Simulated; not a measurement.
# Computing U for Fe in FeGe, part 2 of 2

Aim: a Hubbard U for Fe in FeGe from linear response, and how it converges.

functionals named at each step; plane waves, collinear spin, no spin–orbit coupling.

So far, computed U (eV): step 4 (PBE, one cell) 4.95; step 5 (PBE, q-mesh 2×2×2) 5.06.

## Step 7: PBE, shifted q-mesh 2×2×2

Level of this step: PBE with U on Fe d by linear response, ortho-atomic projectors.

A mesh of wavevectors stands for a supercell in which the shifted site is farther from its images; shifted off q = 0, it leaves out the wavevector at which all images move together.

Input file input.yaml:

```yaml
crystal:
  lattice:
    - [4.997602336, 0.0, 0.0]
    - [-2.498801168, 4.328050581, 0.0]
    - [0.0, 0.0, 4.11576135]
  atoms:
    - { symbol: Fe, position: [0.5, 0.0, 0.0], spin: 1.7 }
    - { symbol: Fe, position: [0.5, 0.5, 0.0], spin: 1.7 }
    - { symbol: Fe, position: [0.0, 0.5, 0.0], spin: 1.7 }
    - { symbol: Ge, position: [0.0, 0.0, 0.0] }
    - { symbol: Ge, position: [0.333333333, 0.666666667, 0.5] }
    - { symbol: Ge, position: [0.666666667, 0.333333333, 0.5] }
magnetization:
  spin_polarized: true
kpoints:
  mp_grid: { grid: [8, 8, 8] }
hamiltonian:
  xc: pbe
  hubbard:
    sites: [{ species: Fe, l: d, u_eff: linear-response }]
    projectors: ortho-atomic
    lr: { qmesh: [2, 2, 2], qmesh_shift: [0.5, 0.5, 0.5] }
scf:
  occupations: { method: fermi_dirac, width: 0.1 }
output:
  eigenvalues: true
```

The run is started by

```bash
$ dft run input.yaml --threads 4 --pin off --max-ram 14336MiB --backend cpu --events-out ev --progress --plain --runs-dir out
```

Numbers of over 12 decimals in the logs are rounded to 6 here.

The log of the run:

```text
[...]
LR-U cycle 1: input U_eff = [0.000, 0.000, 0.000] eV
Crystal: 6 atoms, lattice volume = 89.023 Å³
Basis set: ecut = 420 eV, 1699 PW (Γ)
Bands: 58, of which v1, the nominal top of the filled ones, is band 45 counted from 1 (44 counted from 0)
Symmetry: 24 space group operations
[...]
k-points: 50 of 512
[...]
k-point 1 ↑: bands = [... 41 lower, 10.1195, 10.1195, 10.4687, 11.5189, 11.5189, 11.6428, 12.8629, 13.9120, ... 9 higher]
  k-point 2 ↑: bands = [... 41 lower, 10.0790, 10.0934, 10.0934, 11.6443, 11.8848, 11.8848, 13.2710, 13.2710, ... 9 higher]
  k-point 59 ↓: bands = [... 41 lower, 14.0412, 14.7499, 15.1597, 16.2887, 16.9065, 17.1728, 17.2355, 17.5245, ... 9 higher]
Occupation matrices written to <dir>
[key lines of the parts left out:]
SCF converged after 2 iterations
Magnetization: 7.9433 μB (48.9716 up, 41.0284 down)
Free energy (F): -26317.067175 eV
Fermi energy:    14.613416 eV
```

Wall time 26 min (4 threads of Arm Neoverse V2, shared host); peak memory 7.2 GiB; 1.8 h of CPU time.

The response of each shell:

| site | electrons | χ₀ (1/eV) | χ (1/eV) | U (eV) |
| --- | --- | --- | --- | --- |
| Fe1 and 2 alike | 7.065 | -1.565 | -0.1773 | 5.12 |

For Fe1 the on-site elements alone give 1/χ₀ − 1/χ = 5.00 eV, the inverses of the full matrices 5.12 eV, and the program reports 5.12 eV. The state, moments and gap printed next belong to the closing SCF at this U.

This step gave:

| Item | Value |
| --- | --- |
| magnetization | 7.943 μB |
| final state | ferromagnetic |
| largest moment | 2.741 μB |

U on Fe is 5.12 eV here against 5.06 eV (+1 %) in the run that differs in the way the response is sampled alone (PBE, q-mesh 2×2×2), at 2.0 times its CPU time. Only one of the two values carries the program's interpolation, which is part of the difference.

## Step 8: PBE, one cell, self-consistent

The one-shot value comes from a state without U, which may be far from the corrected one. Cycling feeds each U back until it stands.

input.yaml: that of step 7 with these lines changed.

```diff
@@ -15,3 +15,3 @@
 kpoints:
-  mp_grid: { grid: [8, 8, 8] }
+  mp_grid: { grid: [7, 7, 7] }
 hamiltonian:
@@ -19,5 +19,5 @@
   hubbard:
-    sites: [{ species: Fe, l: d, u_eff: linear-response }]
+    sites: [{ species: Fe, l: d, u_eff: self-consistent }]
     projectors: ortho-atomic
-    lr: { qmesh: [2, 2, 2], qmesh_shift: [0.5, 0.5, 0.5] }
+    lr: { max_cycles: 12 }
 scf:
```

The log of the run:

```text
[...]
LR-U cycle 1: input U_eff = [0.000, 0.000, 0.000] eV
Crystal: 6 atoms, lattice volume = 89.023 Å³
Basis set: ecut = 420 eV, 1699 PW (Γ)
Bands: 58, of which v1, the nominal top of the filled ones, is band 45 counted from 1 (44 counted from 0)
Symmetry: 24 space group operations
[...]
k-points: 32 of 343
[...]
k-point 1 ↑: bands = [... 41 lower, 10.1694, 10.1694, 10.3497, 11.5613, 11.5613, 11.7044, 12.9468, 13.8584, ... 9 higher]
  k-point 2 ↑: bands = [... 41 lower, 10.1389, 10.1394, 10.1394, 11.7059, 12.0043, 12.0043, 13.0443, 13.0443, ... 9 higher]
  k-point 35 ↓: bands = [... 41 lower, 13.9843, 14.7194, 15.3241, 16.1967, 16.9520, 17.0685, 17.1636, 17.4711, ... 9 higher]
Occupation matrices written to <dir>
[key lines of the parts left out:]
SCF converged after 2 iterations
Magnetization: 7.9624 μB (48.9812 up, 41.0188 down)
Free energy (F): -26317.266675 eV
Fermi energy:    14.606519 eV
```

Wall time 3.2 min (4 threads); peak memory 2.1 GiB; 12 min of CPU time.

U by cycle:

| cycle | U put in (eV) | largest change (eV) |
| --- | --- | --- |
| 1 | 0 | 5.0 |
| 2 | 4.96 | 0.022 |
| 3 | 4.98 | 0.0041 |

The response of each shell:

| site | electrons | χ₀ (1/eV) | χ (1/eV) | U (eV) |
| --- | --- | --- | --- | --- |
| Fe1 and 2 alike | 6.851 | -0.3887 | -0.1314 | 4.98 |

For Fe1 the on-site elements alone give 1/χ₀ − 1/χ = 5.03 eV, the inverses of the full matrices 4.90 eV, and the program reports 4.98 eV, after an interpolation towards a dense mesh that it makes on unshifted meshes and on single cells of several shells. The state, moments and gap printed next belong to the closing SCF at this U.

Numbers from this step:

```yaml
magnetization: 7.962 μB
final_state: ferromagnetic
largest_moment: 2.738 μB
```

U on Fe is 4.98 eV here against 4.95 eV (+0.6 %) in the run that differs in self-consistency alone (PBE, one cell), at 1.8 times its CPU time. Both come from one cell, whose images are shifted too.

The run warns that the state on which the response was measured is in doubt.

## Step 9: PBE, q-mesh 2×2×2, atomic projectors

The orbitals on which electrons are counted define U, so another set of projectors gives another number.

input.yaml: that of step 8 with these lines changed.

```diff
@@ -15,3 +15,3 @@
 kpoints:
-  mp_grid: { grid: [7, 7, 7] }
+  mp_grid: { grid: [8, 8, 8] }
 hamiltonian:
@@ -19,5 +19,5 @@
   hubbard:
-    sites: [{ species: Fe, l: d, u_eff: self-consistent }]
-    projectors: ortho-atomic
-    lr: { max_cycles: 12 }
+    sites: [{ species: Fe, l: d, u_eff: linear-response }]
+    projectors: atomic
+    lr: { qmesh: [2, 2, 2] }
 scf:
```

The log of the run:

```text
[...]
LR-U cycle 1: input U_eff = [0.000, 0.000, 0.000] eV
Crystal: 6 atoms, lattice volume = 89.023 Å³
Basis set: ecut = 420 eV, 1699 PW (Γ)
Bands: 58, of which v1, the nominal top of the filled ones, is band 45 counted from 1 (44 counted from 0)
Symmetry: 24 space group operations
[...]
k-points: 50 of 512
[...]
k-point 1 ↑: bands = [... 41 lower, 10.6056, 10.6734, 10.6734, 11.5410, 11.5410, 12.3049, 13.1629, 14.3042, ... 9 higher]
  k-point 2 ↑: bands = [... 41 lower, 10.5680, 10.6448, 10.6448, 11.9211, 11.9211, 12.3052, 13.5262, 13.5700, ... 9 higher]
  k-point 49 ↓: bands = [... 41 lower, 13.6788, 14.2538, 14.9602, 15.6150, 16.1235, 16.3588, 16.4807, 16.8265, ... 9 higher]
Occupation matrices written to <dir>
[key lines of the parts left out:]
SCF converged after 19 iterations
Magnetization: 7.4941 μB (48.7471 up, 41.2529 down)
Free energy (F): -26318.508490 eV
Fermi energy:    14.530935 eV
```

Elapsed: 12 min, on 4 threads; peak memory 4.4 GiB.

Site by site:

| site | electrons | χ₀ (1/eV) | χ (1/eV) | U (eV) |
| --- | --- | --- | --- | --- |
| Fe1 and 2 alike | 7.438 | -1.393 | -0.2044 | 4.27 |

For Fe1 the on-site elements alone give 1/χ₀ − 1/χ = 4.17 eV, the inverses of the full matrices 4.24 eV, and the program reports 4.27 eV, after an interpolation towards a dense mesh that it makes on unshifted meshes and on single cells of several shells. The state, moments and gap printed next belong to the closing SCF at this U.

This step gave:

```
magnetization  : 7.494 μB
final state    : ferromagnetic
largest moment : 2.59 μB
```

U on Fe is 4.27 eV here against 5.06 eV (-16 %) in the run that differs in the projectors alone (PBE, q-mesh 2×2×2), at 0.94 times its CPU time.

## Step 10: PBE, q-mesh 2×2×2, self-consistent

The one-shot value comes from a state without U, which may be far from the corrected one. Cycling feeds each U back until it stands.

input.yaml: that of step 9 with these lines changed.

```diff
@@ -19,5 +19,5 @@
   hubbard:
-    sites: [{ species: Fe, l: d, u_eff: linear-response }]
-    projectors: atomic
-    lr: { qmesh: [2, 2, 2] }
+    sites: [{ species: Fe, l: d, u_eff: self-consistent }]
+    projectors: ortho-atomic
+    lr: { qmesh: [2, 2, 2], max_cycles: 10 }
 scf:
```

The log of the run:

```text
Engine: dft, aarch64-unknown-linux-gnu
Pseudopotentials: kind: paw
Pseudopotential: Fe, paw, valence charge 16, recommended cutoff 420 eV (normal), Fe.paw
Pseudopotential: Ge, paw, valence charge 14, recommended cutoff 420 eV (normal), Ge.paw
Functional definition: PBE
  parameter kappa = 0.804
  parameter beta = 0.066725
  exchange = pbe_x(kappa = kappa, mu = beta*pi^2/3)
  correlation = pbe_c(beta = beta)
davidson cushion auto → off  (block headroom 10 ≥ Hubbard manifold empty extent 6; pin scf.eigensolver.cushion to override)
[...]
SCF 3 converged in 15 iterations: F = -26316.861905 eV  dr2 = 2.45e-13
[...]
NSCF: frozen V_eff on 340 k-points
DFPT response loops at q = (0, -0.5, 0) (fractional): mixed as the last ones told, above
NSCF: frozen V_eff on 340 k-points
DFPT response loops at q = (0, -0.5, -0.5) (fractional): mixed as the last ones told, above
NSCF: frozen V_eff on 105 k-points
DFPT response loops at q = (0, 0, 0) (fractional): mixed as the last ones told, above
NSCF: frozen V_eff on 210 k-points
DFPT response loops at q = (0, 0, -0.5) (fractional): mixed as the last ones told, above
```

Wall time 26 min (4 threads); peak memory 3.1 GiB.

The run was stopped unfinished when the time set aside for it ran out, so what it printed is not taken as a result.

## Step 11: All values together

| run | k-mesh | state of the response | U(Fe) (eV) | largest moment at that U (μB) | CPU time |
| --- | --- | --- | --- | --- | --- |
| PBE | 7×7×8 | - | 0 | 1.49 | 41 s |
| PBE, one cell | 7×7×7 | chosen order | 4.95 | 2.74 | 7.1 min |
| PBE, q-mesh 2×2×2 | 8×8×8 | chosen order | 5.06 | 2.74 | 52 min |
| PBE, shifted q-mesh 2×2×2 | 8×8×8 | chosen order | 5.12 | 2.74 | 1.8 h |
| PBE, one cell, self-consistent | 7×7×7 | chosen order | 4.98 | 2.74 | 12 min |
| PBE, q-mesh 2×2×2, atomic projectors | 8×8×8 | chosen order | 4.27 | 2.59 | 48 min |

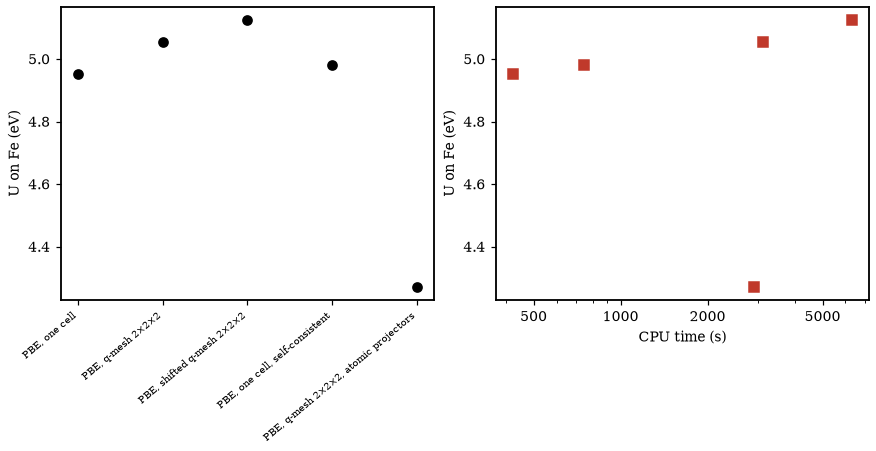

Computed U by run, and against cost.

## Step 12: Outcome

| Property | Result |
| --- | --- |
| U(Fe), one-shot value on the finest mesh | 5.12 eV |
| U(Fe), self-consistent (one cell) | 4.98 eV |
| range of U(Fe) over these recipes | 4.27 to 5.12 eV |

**Reading.** Linear response puts U for Fe in FeGe at 5.1 eV (PBE, shifted q-mesh 2×2×2), and the recipes tried spread from 4.3 to 5.1 eV. The cheapest one-shot value (PBE, one cell) is 4.95 eV and that on the finest mesh (PBE, shifted q-mesh 2×2×2) 5.12 eV, -3 % apart, at 15 times the CPU time. Iterating U to self-consistency took 3 cycles and ends at 4.98 eV, against 4.95 eV in one shot on the same sampling. The magnetic states on which the responses were measured: chosen order; 1 start finished among the 2 run to choose the order.

1 further run of the session is left out of this account and of its counts and ranges: runs hit by known faults of a program or its files, repeats, responses too ill-conditioned to give a U, cells squeezed past sense, harmless faults, or fits whose shells could not be counted again from the structure.

[Logs and program files are shortened in this print: banners, set-up blocks, solver, clock and traceback lines can be left out without a mark of their own.]

[Logs are printed without paths, hosts, clocks, repeated set-up lines and the standing remarks that a program may print on its own settings, such as how far it seeks lower states.]

[Hosts, paths, dates, database ids (printed as entryN), source tags and the programs' standing remarks are cut or masked in the printed files.]

[Where a cell is said to come from a database of computed structures, the database is the Materials Project.]
